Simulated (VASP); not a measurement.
# Fe with LDA: from relaxation to properties, part 2 of 4

What structure and properties does LDA give Fe, and how near are they to the measured ones? The start is a cell from a database of measured crystal structures.

VASP 6.6.1; LDA, spin-polarised from a ferromagnetic start (one magnetic atom a cell); plane waves and PAW (Fe).

Still holding for the runs below: The cell holds one magnetic atom, so no antiferromagnetic order fits into it.

So far, moment of the cell, from the last line of the log (μB): step 2 (full relaxation (LDA)) 1.99. The relaxed cell has a = 2.748 Å (conventional setting).

The database entry behind the starting cell differs from later determinations by our own check (an axis about 0.7 % long against later determinations), so it need not match the best structure at ambient conditions.

## Step 3: Second relaxation

A relaxation keeps the plane waves of the cell it began with, so it is repeated from the new cell, on a basis made for it.

Input file INCAR:

```
SYSTEM = Fe
PREC = Accurate
ENCUT = 400
EDIFF = 1E-06
NELM = 100
ISMEAR = 1
SIGMA = 0.2
LREAL = .FALSE.
ALGO = Normal
GGA = CA
NBANDS = 10
ISPIN = 2
MAGMOM = 3
LMAXMIX = 4
LORBIT = 11
LWAVE = .FALSE.
LCHARG = .FALSE.
KPAR = 2
IBRION = 2
NSW = 60
ISIF = 3
EDIFFG = -0.01
```

Input file POSCAR:

```
Fe
1.0
   -1.3742204346      1.3742204346      1.3742204346
    1.3742204346     -1.3742204346      1.3742204346
    1.3742204346      1.3742204346     -1.3742204346
Fe
1
Direct
    0.0000000000      0.0000000000      0.0000000000
```

Input file KPOINTS:

```
Automatic mesh
0
Gamma
13 13 13
0 0 0
```

The projector-augmented-wave data sets are Fe (LDA family, release 64).

Started as:

```console
mpirun -np 2 vasp_std
```

What it wrote:

```text
[... set-up lines as in an earlier step ...]
 entering main loop
       N       E                     dE             d eps       ncg     rms          rms(c)
DAV:   1     0.116064206802E+02    0.11606E+02   -0.34898E+03  3658   0.844E+02
DAV:   2    -0.988249902921E+01   -0.21489E+02   -0.19771E+02  3414   0.116E+02
DAV:   3    -0.102384803758E+02   -0.35598E+00   -0.35494E+00  3760   0.194E+01
DAV:   4    -0.102399924114E+02   -0.15120E-02   -0.15118E-02  3640   0.113E+00
DAV:   5    -0.102400049394E+02   -0.12528E-04   -0.12528E-04  3688   0.998E-02    0.132E+01
DAV:   6    -0.929698174031E+01    0.94302E+00   -0.10061E+01  3630   0.519E+01    0.442E+00
DAV:   7    -0.924744850385E+01    0.49533E-01   -0.43389E-01  3694   0.108E+01    0.286E+00
DAV:   8    -0.923607648358E+01    0.11372E-01   -0.47423E-03  4190   0.528E-01    0.133E+00
DAV:   9    -0.922713894140E+01    0.89375E-02   -0.64477E-03  4348   0.611E-01    0.284E-01
DAV:  10    -0.922714680828E+01   -0.78669E-05   -0.33434E-05  4080   0.929E-02    0.223E-01
DAV:  11    -0.922722047305E+01   -0.73665E-04   -0.29627E-04  4242   0.235E-01    0.255E-02
DAV:  12    -0.922722348194E+01   -0.30089E-05   -0.13857E-06  2448   0.181E-02    0.143E-02
DAV:  13    -0.922722574093E+01   -0.22590E-05   -0.10212E-06  1892   0.963E-03    0.125E-02
DAV:  14    -0.922722461608E+01    0.11249E-05   -0.39095E-07  1692   0.813E-03    0.128E-03
DAV:  15    -0.922722467884E+01   -0.62760E-07   -0.13098E-08  1692   0.177E-03
   1 F= -.92272247E+01 E0= -.92272978E+01  d E =-.922722E+01  mag=     1.9894
 curvature:   0.00 expect dE= 0.000E+00 dE for cont linesearch  0.000E+00
 trial: gam= 0.00000 g(F)=  0.235E-63 g(S)=  0.876E-04 ort = 0.000E+00 (trialstep = 0.100E+01)
 search vector abs. value=  0.876E-04
 bond charge predicted
       N       E                     dE             d eps       ncg     rms          rms(c)
DAV:   1    -0.922819667021E+01   -0.97205E-03   -0.20500E-02  3598   0.257E+00    0.302E-01
DAV:   2    -0.922731942707E+01    0.87724E-03   -0.89058E-03  3652   0.143E+00    0.248E-01
DAV:   3    -0.922722401095E+01    0.95416E-04   -0.55395E-04  3652   0.378E-01    0.974E-02
DAV:   4    -0.922721351195E+01    0.10499E-04   -0.47831E-06  3708   0.349E-02    0.219E-02
DAV:   5    -0.922720454047E+01    0.89715E-05   -0.10403E-05  3584   0.294E-02    0.316E-03
DAV:   6    -0.922720458716E+01   -0.46690E-07   -0.11836E-07  1688   0.361E-03
   2 F= -.92272046E+01 E0= -.92272330E+01  d E =0.200917E-04  mag=     1.9842
 trial-energy change:    0.000020  1 .order    0.000017   -0.000088    0.000122
 step:   0.4180(harm=  0.4180)  dis= 0.00000  next Energy=    -9.227243 (dE=-0.183E-04)
 bond charge predicted
       N       E                     dE             d eps       ncg     rms          rms(c)
DAV:   1    -0.922757926162E+01   -0.37472E-03   -0.69499E-03  3598   0.150E+00    0.176E-01
DAV:   2    -0.922728085793E+01    0.29840E-03   -0.30138E-03  3654   0.828E-01    0.144E-01
DAV:   3    -0.922724922202E+01    0.31636E-04   -0.18375E-04  3650   0.218E-01    0.572E-02
DAV:   4    -0.922724565572E+01    0.35663E-05   -0.15577E-06  3126   0.200E-02    0.130E-02
DAV:   5    -0.922724233718E+01    0.33185E-05   -0.35413E-06  3422   0.165E-02    0.179E-03
DAV:   6    -0.922724238159E+01   -0.44406E-07   -0.34407E-08  1680   0.179E-03
   3 F= -.92272424E+01 E0= -.92272971E+01  d E =-.177028E-04  mag=     1.9873
 curvature:  -0.21 expect dE=-0.924E-07 dE for cont linesearch -0.924E-07
 trial: gam= 0.00000 g(F)=  0.103E-62 g(S)=  0.442E-06 ort =-0.622E-05 (trialstep = 0.884E+00)
 search vector abs. value=  0.442E-06
 reached required accuracy - stopping structural energy minimisation
```

Elapsed: 24 s, on 2 MPI ranks of AMD EPYC 7R43, shared host; peak memory 0.18 GiB; 46 s of CPU time.

From OUTCAR (step 3):

```text
  LATTYP: Found a body centered cubic cell.
 ALAT       =     2.7484408692

The static configuration has the point symmetry O_h .

 Found     84 irreducible k-points:

   ENCUT  =  400.0 eV  29.40 Ry    5.42 a.u.   3.88  3.88  3.88*2*pi/ulx,y,z

   NELECT =       8.0000    total number of electrons

 E-fermi :   6.8151

 spin component 1
 k-point     1 :       0.0000    0.0000    0.0000
  band No.  band energies     occupation
    ...
      2       4.2335      1.00000
      3       4.2335      1.00000
      4       4.2335      1.00000
      5       5.7971      1.00000
      6       5.7971      1.00000
      7      32.4603      0.00000
      8      32.4603      0.00000
      9      32.4603      0.00000
     10      38.2327      0.00000

 k-point     2 :       0.0769    0.0000    0.0000
  band No.  band energies     occupation
    ...
      2       4.1550      1.00000
      3       4.2254      1.00000
      4       4.3861      1.00000
      5       5.7191      1.00000
      6       5.8040      1.00000
      7      31.0272      0.00000
      8      32.1267      0.00000
      9      32.3567      0.00000
     10      37.5113      0.00000

 k-point     3 :       0.1538    0.0000    0.0000
  band No.  band energies     occupation
    ...
      2       3.9410      1.00000
      3       4.1656      1.00000
      4       4.8216      1.00000
      5       5.5792      1.00000
      6       5.8260      1.00000
      7      27.9767      0.00000
      8      30.9214      0.00000
      9      32.1221      0.00000
     10      35.6661      0.00000

 k-point     4 :       0.2308    0.0000    0.0000
  band No.  band energies     occupation
    ...
      2       3.6491      1.00000
      3       4.0723      1.00000
      4       5.4730      1.00000
      5       5.5531      1.00000
      6       5.8681      1.00000
      7      24.4017      0.00000
      8      29.2131      0.00000
      9      31.8766      0.00000
     10      33.1090      0.00000

  Total        0.0017478      0.0017478      0.0017478     -0.0000000     -0.0000000     -0.0000000
  in kB        0.2701535      0.2701535      0.2701535     -0.0000000     -0.0000000     -0.0000000
  external PRESSURE =       0.2701535 kB  Pullay stress =       0.0000000 kB

  energy-cutoff  :      400.00
  volume of cell :       10.37
      direct lattice vectors                 reciprocal lattice vectors
    -1.373538549  1.373538549  1.373538549     0.000000000  0.364023274  0.364023274
     1.373538549 -1.373538549  1.373538549     0.364023274  0.000000000  0.364023274
     1.373538549  1.373538549 -1.373538549     0.364023274  0.364023274  0.000000000

 POSITION                                       TOTAL-FORCE (eV/Angst)
 -----------------------------------------------------------------------------------
      0.00000      0.00000      0.00000         0.000000     -0.000000     -0.000000
 -----------------------------------------------------------------------------------
    total drift:                                0.000000     -0.000000      0.000000

  FREE ENERGIE OF THE ION-ELECTRON SYSTEM (eV)
  ---------------------------------------------------
  free  energy   TOTEN  =        -9.2272423816 eV

  energy  without entropy=       -9.2274063933  energy(sigma->0) =       -9.22729705

 total charge
# of ion       s       p       d       tot
------------------------------------------
    1        0.528   0.621   6.335   7.484

 magnetization (x)
# of ion       s       p       d       tot
------------------------------------------
    1       -0.010  -0.035   1.999   1.954

[... 5 parts as in an earlier step ...]

[... 10 further parts left out ...]
```

Little changed from the start: no atom moved by 0.005 Å and no cell edge by 0.1 %.

Numbers from this step:

| Quantity | Value |
| --- | --- |
| free energy (TOTEN) | -9.227 eV |
| energy at zero smearing | -9.227 eV |
| Fermi energy | 6.815 eV |
| pressure | 0.02702 GPa |
| moment of the cell, from the last line of the log | 1.987 μB |
| SCF cycles over all ionic steps | 27 |

It ends with forces that vanish by symmetry and a pressure of 0.03 GPa. The volume moved by only 0.15 %, so the volume is settled.

## Step 4: Single point with fields (LDA)

A single point on the relaxed cell gives a clean self-consistent state, with density, ELF and potential written out.

Changes to INCAR since step 3:

```diff
@@ -16,7 +16,5 @@
 LWAVE = .FALSE.
-LCHARG = .FALSE.
-KPAR = 2
-IBRION = 2
-NSW = 60
-ISIF = 3
-EDIFFG = -0.01
+LCHARG = .TRUE.
+ISIF = 2
+LELF = .TRUE.
+LVHAR = .TRUE.
```

Input file POSCAR:

```
Fe
1.0
   -1.3735385487      1.3735385487      1.3735385487
    1.3735385487     -1.3735385487      1.3735385487
    1.3735385487      1.3735385487     -1.3735385487
Fe
1
Direct
    0.0000000000      0.0000000000      0.0000000000
```

KPOINTS is that of step 3.

Started as:

```console
mpirun -np 2 vasp_std
```

What it wrote:

```text
[banner, memory and clock lines left out]
running    2 mpi-ranks, on    1 nodes
 distrk:  each k-point on    2 cores,    1 groups
 distr:  one band on    1 cores,    2 groups

 POSCAR found type information on POSCAR Fe
 POSCAR found :  1 types and       1 ions
 LDA part: xc-table for (Slater(with rela. corr.)+CA(PZ))
 , standard interpolation
 POSCAR, INCAR and KPOINTS ok, starting setup
 FFT: planning ... GRIDC
 FFT: planning ... GRID_SOFT
 FFT: planning ... GRID
 WAVECAR not read
 entering main loop
       N       E                     dE             d eps       ncg     rms          rms(c)
DAV:   1     0.121653132404E+02    0.12165E+02   -0.34936E+03  3666   0.850E+02
DAV:   2    -0.990548814108E+01   -0.22071E+02   -0.20368E+02  3418   0.119E+02
DAV:   3    -0.102370192366E+02   -0.33153E+00   -0.33064E+00  3728   0.188E+01
DAV:   4    -0.102385183449E+02   -0.14991E-02   -0.14990E-02  3656   0.114E+00
DAV:   5    -0.102385312113E+02   -0.12866E-04   -0.12866E-04  3684   0.103E-01    0.132E+01
DAV:   6    -0.929666862424E+01    0.94186E+00   -0.10024E+01  3626   0.518E+01    0.440E+00
DAV:   7    -0.924744510521E+01    0.49224E-01   -0.42854E-01  3700   0.108E+01    0.285E+00
DAV:   8    -0.923602980106E+01    0.11415E-01   -0.47365E-03  4188   0.529E-01    0.133E+00
DAV:   9    -0.922710456188E+01    0.89252E-02   -0.64742E-03  4372   0.613E-01    0.282E-01
DAV:  10    -0.922710747912E+01   -0.29172E-05   -0.34486E-05  4066   0.955E-02    0.220E-01
DAV:  11    -0.922717879678E+01   -0.71318E-04   -0.29441E-04  4246   0.234E-01    0.255E-02
DAV:  12    -0.922718171676E+01   -0.29200E-05   -0.14481E-06  2432   0.187E-02    0.142E-02
DAV:  13    -0.922718392184E+01   -0.22051E-05   -0.10484E-06  1894   0.975E-03    0.122E-02
DAV:  14    -0.922718287484E+01    0.10470E-05   -0.39682E-07  1710   0.823E-03    0.134E-03
DAV:  15    -0.922718294032E+01   -0.65486E-07   -0.14169E-08  1698   0.183E-03
   1 F= -.92271829E+01 E0= -.92272380E+01  d E =0.165293E-03  mag=     1.9873
```

The job ended after 14 s (2 MPI ranks; peak memory 0.15 GiB).

Parts of OUTCAR (step 4):

```text
  LATTYP: Found a body centered cubic cell.
 ALAT       =     2.7470770974

The static configuration has the point symmetry O_h .

 Found     84 irreducible k-points:

   NELECT =       8.0000    total number of electrons

 E-fermi :   6.8151

 spin component 1
 k-point     1 :       0.0000    0.0000    0.0000
  band No.  band energies     occupation
    ...
      2       4.2334      1.00000
      3       4.2334      1.00000
      4       4.2334      1.00000
      5       5.7971      1.00000
      6       5.7971      1.00000
      7      32.4603      0.00000
      8      32.4603      0.00000
      9      32.4603      0.00000
     10      38.2328      0.00000

 k-point     2 :       0.0769    0.0000    0.0000
  band No.  band energies     occupation
    ...
      2       4.1549      1.00000
      3       4.2253      1.00000
      4       4.3860      1.00000
      5       5.7190      1.00000
      6       5.8040      1.00000
      7      31.0272      0.00000
      8      32.1268      0.00000
      9      32.3568      0.00000
     10      37.5113      0.00000

 k-point     3 :       0.1538    0.0000    0.0000
  band No.  band energies     occupation
    ...
      2       3.9410      1.00000
      3       4.1656      1.00000
      4       4.8215      1.00000
      5       5.5792      1.00000
      6       5.8260      1.00000
      7      27.9768      0.00000
      8      30.9215      0.00000
      9      32.1221      0.00000
     10      35.6661      0.00000

 k-point     4 :       0.2308    0.0000    0.0000
  band No.  band energies     occupation
    ...
      2       3.6490      1.00000
      3       4.0722      1.00000
      4       5.4730      1.00000
      5       5.5531      1.00000
      6       5.8681      1.00000
      7      24.4017      0.00000
      8      29.2132      0.00000
      9      31.8766      0.00000
     10      33.1090      0.00000

  Total        0.0005050      0.0005050      0.0005050      0.0000000     -0.0000000      0.0000000
  in kB        0.0780518      0.0780518      0.0780518      0.0000000     -0.0000000      0.0000000
  external PRESSURE =       0.0780518 kB  Pullay stress =       0.0000000 kB

 POSITION                                       TOTAL-FORCE (eV/Angst)
 -----------------------------------------------------------------------------------
      0.00000      0.00000      0.00000         0.000000     -0.000000      0.000000
 -----------------------------------------------------------------------------------
    total drift:                                0.000000      0.000000      0.000000

  FREE ENERGIE OF THE ION-ELECTRON SYSTEM (eV)
  ---------------------------------------------------
  free  energy   TOTEN  =        -9.2271829403 eV

  energy  without entropy=       -9.2273482331  energy(sigma->0) =       -9.22723804

[... 9 parts as in an earlier step ...]

[... 9 further parts left out ...]
```

With spin, VASP writes an ELF for each channel.

Numbers from this step:

```
SCF cycles : 15
pressure   : 0.007805 GPa
```

Valence electrons inside each PAW sphere by angular momentum. Sphere charges, by row:

| atom | s (e) | p (e) | d (e) | tot (e) |
| --- | --- | --- | --- | --- |
| Fe1 | 0.528 | 0.621 | 6.335 | 7.484 |

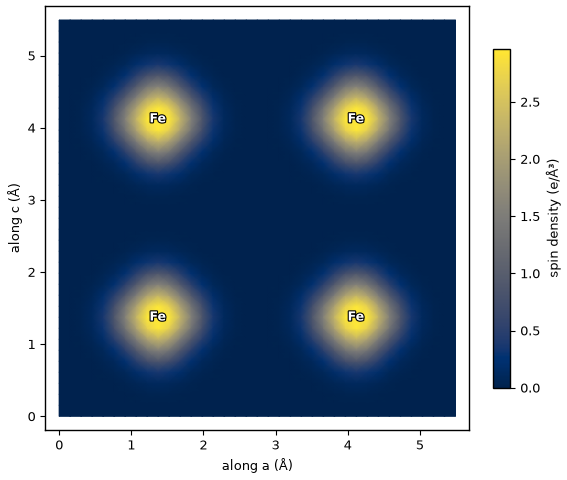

Spin density in the ac plane of the conventional cell at fractional y = 0.000, with atoms of Fe within 0.2 Å of it. The map starts off the cell's origin, so that atoms lie inside it.

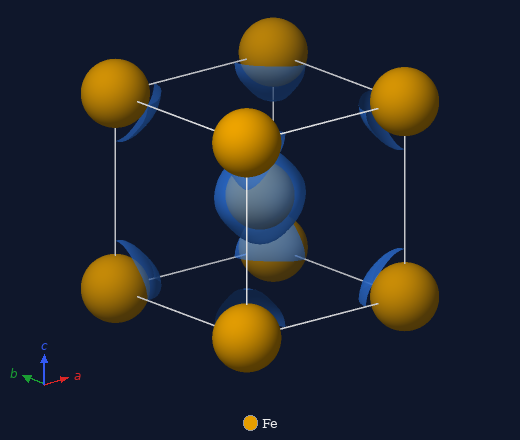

Surface of spin density = 0.64 e/Å³, which holds about 70 % of the integral of its size.

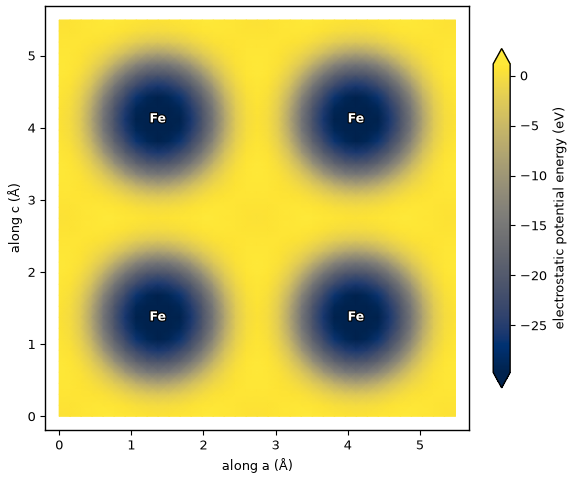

Electrostatic potential energy in the ac plane of the conventional cell at fractional y = 0.000, with atoms of Fe within 0.2 Å of it. With pseudopotentials it is smooth inside the atoms' cores, unlike the true potential. The map starts off the cell's origin, so that atoms lie inside it.

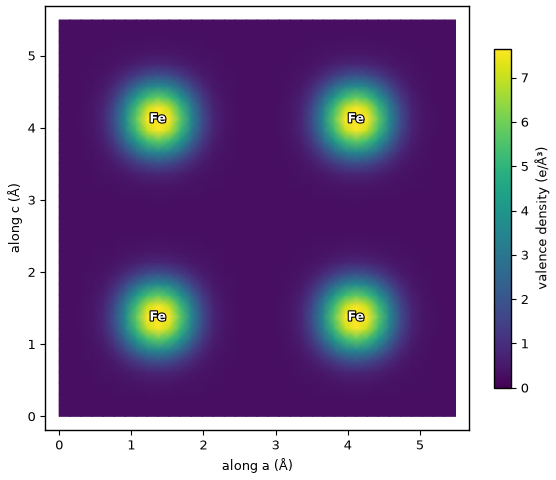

Valence density in the ac plane of the conventional cell at fractional y = 0.000, with atoms of Fe within 0.2 Å of it. It is the smooth field of the valence electrons, not physical close to the nuclei. The map starts off the cell's origin, so that atoms lie inside it.

In this run the pressure is 0.01 GPa, small enough to go on.

[end of part 2 of 4]

[Lines on the potential files, build, host, timing and source positions are cut from VASP's logs without a mark.]

[Logs are printed without paths, hosts, clocks, repeated set-up lines and the standing remarks that a program may print on its own settings, such as how far it seeks lower states.]

[Hosts, paths, dates, database ids (printed as entryN), source tags and the programs' standing remarks are cut or masked in the printed files.]

[A measured line is paired with the nearest computed mode of its activity, which favours agreement.]

[In band tables of VASP the shares of atoms and orbitals are scaled to a sum of 1 inside the atoms' spheres.]
